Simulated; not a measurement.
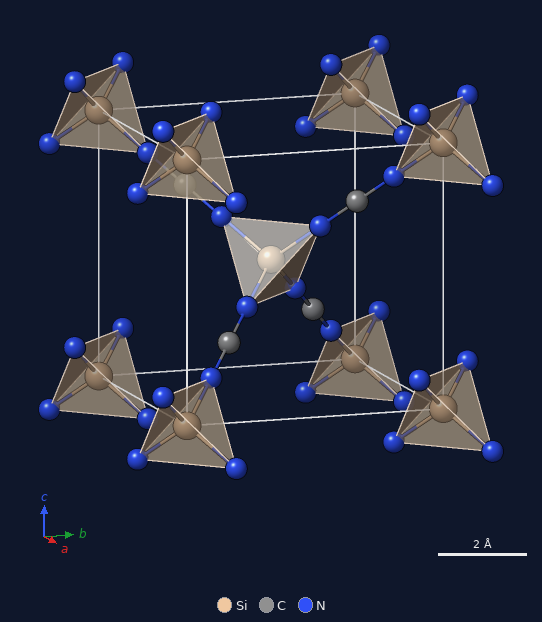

Fig. 1: The structure as given in the input (polyhedral view of the cell of the calculation, seen slightly off an axis; polyhedra are completed across the faces of the cell).

# Run report: SiC2N4, field-gradient calculation

The run: field-gradient calculation of SiC2N4 (Pn-3m, 14 atoms in the cell). Method and program: DFT, PBE, plane waves, PAW, no spin polarisation.

Some settings of this run were made unusual or wrong on purpose.

The input
```yaml
crystal:
  lattice:
    - [6.1885, 0.0, 0.0]
    - [0.0, 6.1885, 0.0]
    - [0.0, 0.0, 6.1885]
  atoms:
    - { symbol: Si, position: [0.0, 0.0, 0.0] }
    - { symbol: Si, position: [0.5, 0.5, 0.5] }
    - { symbol: C, position: [0.75, 0.75, 0.75] }
    - { symbol: C, position: [0.75, 0.25, 0.25] }
    - { symbol: C, position: [0.25, 0.25, 0.75] }
    - { symbol: C, position: [0.25, 0.75, 0.25] }
    - { symbol: "N", position: [0.8567194648, 0.8567194648, 0.8567194648] }
    - { symbol: "N", position: [0.6432805352, 0.3567194648, 0.3567194648] }
    - { symbol: "N", position: [0.1432805352, 0.1432805352, 0.8567194648] }
    - { symbol: "N", position: [0.3567194648, 0.6432805352, 0.3567194648] }
    - { symbol: "N", position: [0.8567194648, 0.1432805352, 0.1432805352] }
    - { symbol: "N", position: [0.6432805352, 0.6432805352, 0.6432805352] }
    - { symbol: "N", position: [0.1432805352, 0.8567194648, 0.1432805352] }
    - { symbol: "N", position: [0.3567194648, 0.3567194648, 0.6432805352] }
kpoints:
  mp_grid: { grid: [5, 5, 5] }
scf:
  occupations: { method: fermi_dirac, width: 0.02 }
  max_iter: 50
hamiltonian:
  xc: pbe
  pseudopotentials: { kind: paw, frozen_core: stored }
output:
  forces: true
  stress: true
  populations: true
  efg: { quadrupole_moments_barn: { "N": 0.02044 } }
basis:
  ecutwfc: "120 eV"
```

Hardware: 1 thread of Intel Xeon (Granite Rapids), 32 GiB of memory available, shared host.

Command:
```bash
dft run input.yaml --threads 1 --pin off --max-ram 3072MiB --backend cpu --events-out ev --progress --plain --runs-dir out
```

What the program printed
```
Warning: basis.ecutwfc = 120 eV is below the records' recommended 420 eV, and the density's cutoff is lower with it unless basis.ecutrho_ratio is high enough to keep the records' density cutoff: compare with a run at a higher cutoff
Engine: dft, x86_64-unknown-linux-gnu
Pseudopotentials: kind: paw
Pseudopotential: Si, paw, valence charge 4, recommended cutoff 420 eV (normal), Si.paw
Pseudopotential: C, paw, valence charge 4, recommended cutoff 420 eV (normal), C.paw
Pseudopotential: N, paw, valence charge 5, recommended cutoff 420 eV (normal), N.paw
Functional definition: PBE
  parameter kappa = 0.804
  parameter beta = 0.06672455060314922
  exchange = pbe_x(kappa = kappa, mu = beta*pi^2/3)
  correlation = pbe_c(beta = beta)
Crystal: 14 atoms, lattice volume = 237.004 Å³
Basis set: ecut = 120 eV, 739 PW (Γ), exchange–correlation on 48×48×48 points (8 copies of the dense FFT grid, shifted against one another)
Bands: 46, of which v1, the nominal top of the filled ones, is band 32 counted from 1 (31 counted from 0)
Symmetry: 48 space group operations
Space group: Pn-3m (ITA 224), of the structure as read, at distance tolerance 6.2e-5 Å
k-points: 10 of 125
Non-local potential: Si, projectors of the file, l = 0: 2, l = 1: 2, l = 2: 2
Non-local potential: C, projectors of the file, l = 0: 2, l = 1: 2, l = 2: 1
Non-local potential: N, projectors of the file, l = 0: 2, l = 1: 2, l = 2: 1
PAW form: soft (Blöchl's): semilocal exchange-correlation on the pseudo side does not see the compensation charge
PAW one-centre angular grid: Si, 110 points (default); XC on 64 Gauss nodes
PAW one-centre angular grid: C, 110 points (default); XC on 64 Gauss nodes
PAW one-centre angular grid: N, 110 points (default); XC on 64 Gauss nodes
Initial density: superposition of atomic densities (neutral atoms: chi_scale 0, normalization atom), corrected by the library's trained network
Initial wavefunctions: pseudopotential atomic-orbital guess
Functional: x = pbe(κ = 0.804, μ = 0.2195149727645171), c = pbe(β = 0.06672455060314922)
SCF iter   1: F=—  HF=-5209.351527 eV  |F-HF|=—  |Δ(HF+E_count)|=         —  Δρ=1.84e-1  dr2=5.06e1  ethr=1.77e-3  ⟨swp⟩=7.7  Hψ=2407  notcnv=0  defer=29
preconditioner: auto → Resta (q_TF=auto, 2.193 Å⁻¹)  ε∞=2.7  [insulator: Δε(μ)=0.216 eV  Ē_g=14.751 eV  σ=0.020 eV  W_gap=0.99  n_scr=32 (ndim 8)  ℏωp=19.3 eV  f_vac=0.349  D(μ)=0.02/eV (n_scr^D=0)  ε∞_Penn≈2.7  vacuum switching on, ρ_ref=1.6e-2 e/Å³]
SCF iter   2: F=—  HF=-5188.704325 eV  |F-HF|=—  |Δ(HF+E_count)|=    2.06e1  Δρ=7.76e-2  dr2=6.73e0  ethr=1.77e-3  ⟨swp⟩=3.2  Hψ=1248  notcnv=0  defer=67
SCF iter   3: F=—  HF=-5185.605139 eV  |F-HF|=—  |Δ(HF+E_count)|=    3.10e0  Δρ=1.38e-2  dr2=1.69e-1  ethr=1.77e-3  ⟨swp⟩=3.2  Hψ=840  notcnv=0  defer=67
SCF iter   4: F=—  HF=-5185.574954 eV  |F-HF|=—  |Δ(HF+E_count)|=   3.02e-2  Δρ=1.33e-3  dr2=3.37e-3  ethr=2.64e-4  ⟨swp⟩=3.0  Hψ=878  notcnv=0  defer=73
SCF iter   5: F=—  HF=-5185.574749 eV  |F-HF|=—  |Δ(HF+E_count)|=   2.05e-4  Δρ=3.05e-4  dr2=1.91e-4  ethr=5.27e-6  ⟨swp⟩=2.0  Hψ=661  notcnv=0  defer=73
SCF iter   6: F=—  HF=-5185.574786 eV  |F-HF|=—  |Δ(HF+E_count)|=   3.72e-5  Δρ=6.48e-5  dr2=1.16e-5  ethr=2.99e-7  ⟨swp⟩=2.0  Hψ=713  notcnv=0  defer=73
SCF iter   7: F=—  HF=-5185.556835 eV  |F-HF|=—  |Δ(HF+E_count)|=   1.80e-2  Δρ=3.55e-5  dr2=3.19e-6  ethr=1.82e-8  ⟨swp⟩=2.0  Hψ=768  notcnv=0  defer=73
SCF iter   8: F=—  HF=-5185.556834 eV  |F-HF|=—  |Δ(HF+E_count)|=   9.02e-7  Δρ=1.22e-5  dr2=3.73e-7  ethr=4.99e-9  ⟨swp⟩=2.2  Hψ=579  notcnv=0  defer=73
SCF iter   9: F=-5185.556834 eV  HF=-5185.556834 eV  |F-HF|=3.78e-10  |Δ(HF+E_count)|=   8.57e-8  Δρ=7.42e-7  dr2=1.65e-9  ethr=1.56e-10  ⟨swp⟩=14.9  Hψ=2666  notcnv=0
SCF 1 converged in 9 iterations: F = -5185.556834 eV  dr2 = 1.65e-9
  greatest PAW one-centre occupation: 0.996 electrons in one spin orbital (limit 2), on the C atom at site 4 (counted from 0), in its partial waves of l = 1
```

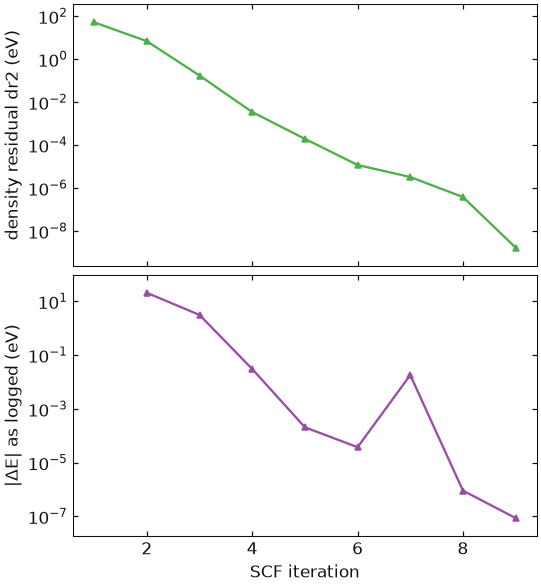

Fig. 2: Convergence of the self-consistent field: density residual dr2 and size of the energy change against the SCF iteration. The residual falls at every step.

```
SCF converged after 9 iterations
Free energy (F): -5185.556834 eV
Harris-Foulkes:  -5185.556834 eV  (|F-HF|=3.78e-10)
Internal energy: -5185.556834 eV  (E = F + TS)
E sigma→0 (E₀):  -5185.556834 eV
Fermi energy:    3.225319 eV
--- Per-component energies (eV) ---
  E_band       = -554.018727
  E_kinetic    = 1573.453853
  E_local      = -4469.255146  (includes V_loc(G=0)·N_el)
  E_nonlocal   = 401.413860
  E_hartree    = 1529.831598
  E_xc         = -834.879253
  E_vxc        = -1008.381842  (∫ρ·V_xc dr)
  E_paw        = -2375.664123  (= ΣΔE_a)
  E_vpaw       = -110.954752  (= ΣTr[D̂ρ^β])
  E_aug_tail   = 0.043468  (compensation charges beyond the density's cutoff)
  E_ewald      = -1010.501091
  E_smearing   = -0.000000  (= −TS)
  E_closure    = 0.000000  (closes the sum)
  Σ components = -5185.556834   (vs F -5185.556834, Δ=0.00e0)
--- Forces (eV/Å), atoms counted from 1 ---
  atom   1  Si     0.00000000     0.00000000     0.00000000
  atom   2  Si     0.00000000     0.00000000     0.00000000
  atom   3  C      0.00000000     0.00000000     0.00000000
  atom   4  C      0.00000000    -0.00000000    -0.00000000
  atom   5  C      0.00000000    -0.00000000    -0.00000000
  atom   6  C      0.00000000    -0.00000000     0.00000000
  atom   7  N      4.74733537     4.74733537     4.74733537
  atom   8  N     -4.74733537     4.74733537     4.74733537
  atom   9  N     -4.74733537    -4.74733537     4.74733537
  atom  10  N      4.74733537    -4.74733537     4.74733537
  atom  11  N      4.74733537    -4.74733537    -4.74733537
  atom  12  N     -4.74733537    -4.74733537    -4.74733537
  atom  13  N     -4.74733537     4.74733537    -4.74733537
  atom  14  N      4.74733537     4.74733537    -4.74733537
  max |Σ_I F_I| component: 4.44e-15 eV/Å
--- Stress (GPa, compression-positive) ---
       64.885197       0.000000       0.000000
        0.000000      64.885197       0.000000
        0.000000       0.000000      64.885197
  P = ⅓ Tr σ = 64.8852 GPa (648.852 kbar)
--- PAW observables at the nuclei: V_zz in 10²¹ V/m², potentials from the cell's mean, atoms counted from 1 ---
  atom   1  Si V_zz =    +0.000000   η = 0.0000   by run symmetry: forbidden
            electrostatic potential = -1353.270673 V   contact ρ = none
  atom   2  Si V_zz =    +0.000000   η = 0.0000   by run symmetry: forbidden
            electrostatic potential = -1353.270673 V   contact ρ = none
  atom   3  C  V_zz =    -0.278473   η = 0.0000   by run symmetry: allowed
            electrostatic potential = -400.617740 V   contact ρ = none
  atom   4  C  V_zz =    -0.278473   η = 0.0000   by run symmetry: allowed
            electrostatic potential = -400.617740 V   contact ρ = none
  atom   5  C  V_zz =    -0.278473   η = 0.0000   by run symmetry: allowed
            electrostatic potential = -400.617740 V   contact ρ = none
  atom   6  C  V_zz =    -0.278473   η = 0.0000   by run symmetry: allowed
            electrostatic potential = -400.617740 V   contact ρ = none
  atom   7  N  V_zz =    +2.162564   η = 0.0000   by run symmetry: allowed   C_q = +1.0688 MHz
            electrostatic potential = -492.946495 V   contact ρ = none
  atom   8  N  V_zz =    +2.162564   η = 0.0000   by run symmetry: allowed   C_q = +1.0688 MHz
            electrostatic potential = -492.946495 V   contact ρ = none
  atom   9  N  V_zz =    +2.162564   η = 0.0000   by run symmetry: allowed   C_q = +1.0688 MHz
            electrostatic potential = -492.946495 V   contact ρ = none
  atom  10  N  V_zz =    +2.162564   η = 0.0000   by run symmetry: allowed   C_q = +1.0688 MHz
            electrostatic potential = -492.946495 V   contact ρ = none
  atom  11  N  V_zz =    +2.162564   η = 0.0000   by run symmetry: allowed   C_q = +1.0688 MHz
            electrostatic potential = -492.946495 V   contact ρ = none
  atom  12  N  V_zz =    +2.162564   η = 0.0000   by run symmetry: allowed   C_q = +1.0688 MHz
            electrostatic potential = -492.946495 V   contact ρ = none
  atom  13  N  V_zz =    +2.162564   η = 0.0000   by run symmetry: allowed   C_q = +1.0688 MHz
            electrostatic potential = -492.946495 V   contact ρ = none
  atom  14  N  V_zz =    +2.162564   η = 0.0000   by run symmetry: allowed   C_q = +1.0688 MHz
            electrostatic potential = -492.946495 V   contact ρ = none
--- Band table (eV; the first three rows and the last of 10) ---
  k-point 0: bands = ["-22.1853", "-21.7161", "-21.7161", "-21.7161", "-20.8275", "-19.9946", "-19.9946", "-19.9946", "-12.8521", "-11.5157", "-9.7335", "-9.7335", "-9.7335", "-8.5708", "-8.5708", "-8.5708", "-4.9232", "-4.9232", "-3.8213", "-3.8213", "-3.8213", "-3.5866", "-3.5866", "-3.5866", "-1.6510", "-1.6510", "-1.6510", "-0.7411", "-0.7411", "1.4743", "1.4743", "1.4743", "4.6953", "6.3308", "6.3308", "6.3308", "7.4139", "7.4139", "8.7558", "8.7558", "8.7558", "9.5872", "9.5872", "10.6902", "10.6902", "10.6902"]
  k-point 1: bands = ["-22.1468", "-21.7656", "-21.7012", "-21.7012", "-20.6604", "-20.0524", "-19.8933", "-19.8933", "-12.7655", "-11.6822", "-9.5944", "-9.5944", "-9.3680", "-8.3408", "-8.2625", "-8.2625", "-4.8463", "-4.8126", "-3.8423", "-3.8382", "-3.7258", "-3.7258", "-3.6108", "-3.6108", "-1.1430", "-1.1430", "-1.1018", "-0.5308", "-0.4814", "1.2980", "1.5129", "1.5129", "4.9368", "6.4223", "6.6215", "6.6215", "7.4694", "7.9224", "8.0580", "8.9733", "8.9733", "9.6708", "9.9554", "10.5203", "10.6799", "10.6799"]
  k-point 2: bands = ["-22.0858", "-21.9224", "-21.6721", "-21.6721", "-20.4000", "-20.0769", "-19.8733", "-19.8733", "-12.5422", "-12.0324", "-9.5711", "-9.5711", "-8.8587", "-8.3644", "-7.9156", "-7.9156", "-4.6620", "-4.5176", "-4.3642", "-4.1971", "-3.7799", "-3.7799", "-3.5901", "-3.5901", "-1.0106", "-0.7254", "-0.6204", "-0.6204", "0.5370", "1.1490", "1.1490", "1.2355", "5.6188", "6.6049", "6.8262", "7.2099", "7.2099", "7.4225", "8.9624", "9.2803", "9.2803", "9.8960", "10.0145", "10.0654", "10.2404", "10.2404"]
  k-point 9: bands = ["-22.2332", "-21.7089", "-21.6388", "-21.6388", "-20.6666", "-19.9195", "-19.8652", "-19.8652", "-12.7500", "-11.5501", "-9.4146", "-9.4146", "-9.2063", "-8.0409", "-8.0094", "-8.0094", "-4.7924", "-4.7897", "-4.7897", "-3.9238", "-3.9238", "-3.2791", "-3.2791", "-3.1602", "-0.9046", "-0.9046", "-0.7757", "-0.5638", "-0.5638", "1.3702", "1.3702", "1.6777", "6.2142", "6.5426", "6.5426", "7.0432", "7.5170", "7.5170", "7.9210", "7.9210", "8.3575", "8.8266", "8.8266", "9.3164", "10.1300", "10.8244"]
--- Löwdin populations: 14 sites ---
  site symbol       q [e]
     0     Si      2.2824
     1     Si      2.2824
     2      C      3.4790
     3      C      3.4790
     4      C      3.4790
     5      C      3.4790
     6      N      5.5615
     7      N      5.5615
     8      N      5.5615
     9      N      5.5615
    10      N      5.5615
    11      N      5.5615
    12      N      5.5615
    13      N      5.5615
  spilling = 0.016056 (of n_electrons = 64.000000)
```

File populations.tsv
```
# site	symbol	l	j	q
# orbitals = lowdin
# n_electrons = 64.000000
# spilling = 0.016056
0	Si	0_3S	-	0.642042
0	Si	1_3P	-	1.640315
1	Si	0_3S	-	0.642042
1	Si	1_3P	-	1.640315
2	C	0_2S	-	0.781483
2	C	1_2P	-	2.697495
3	C	0_2S	-	0.781483
3	C	1_2P	-	2.697495
4	C	0_2S	-	0.781483
4	C	1_2P	-	2.697495
5	C	0_2S	-	0.781483
5	C	1_2P	-	2.697495
6	N	0_2S	-	1.310349
6	N	1_2P	-	4.251129
7	N	0_2S	-	1.310349
7	N	1_2P	-	4.251129
8	N	0_2S	-	1.310349
8	N	1_2P	-	4.251129
9	N	0_2S	-	1.310349
9	N	1_2P	-	4.251129
10	N	0_2S	-	1.310349
10	N	1_2P	-	4.251129
11	N	0_2S	-	1.310349
11	N	1_2P	-	4.251129
12	N	0_2S	-	1.310349
12	N	1_2P	-	4.251129
13	N	0_2S	-	1.310349
13	N	1_2P	-	4.251129
```

Outcome

```csv
quantity,value
outcome,converged
space group (tolerance 0.01 Å),Pn-3m (224)
electrons treated,64
free energy,−5185.5568 eV
Fermi energy,3.225 eV
gap on the k-point mesh,2.99 eV
pressure,64.89 GPa
field gradient V_zz (10²¹ V/m²),"Si 0.0000, Si 0.0000, C −0.28, C −0.28, C −0.28, C −0.28, N 2.16, N 2.16 (the first 8 of 14 sites)"
"largest force (length of the vector), held atoms and coordinates included",8.223 eV/Å
wall time,1.2 s
peak memory,0.35 GiB
```

The input was spoiled on purpose: a cutoff far too low (`basis.ecutwfc`). The plane-wave basis is far from complete, so energies, forces and above all the stress are wrong. The program still converged, but the numbers can't be taken as results for the intended system. The source structure is a doubtful database entry. The program warns: the cutoff is below the recommended one.
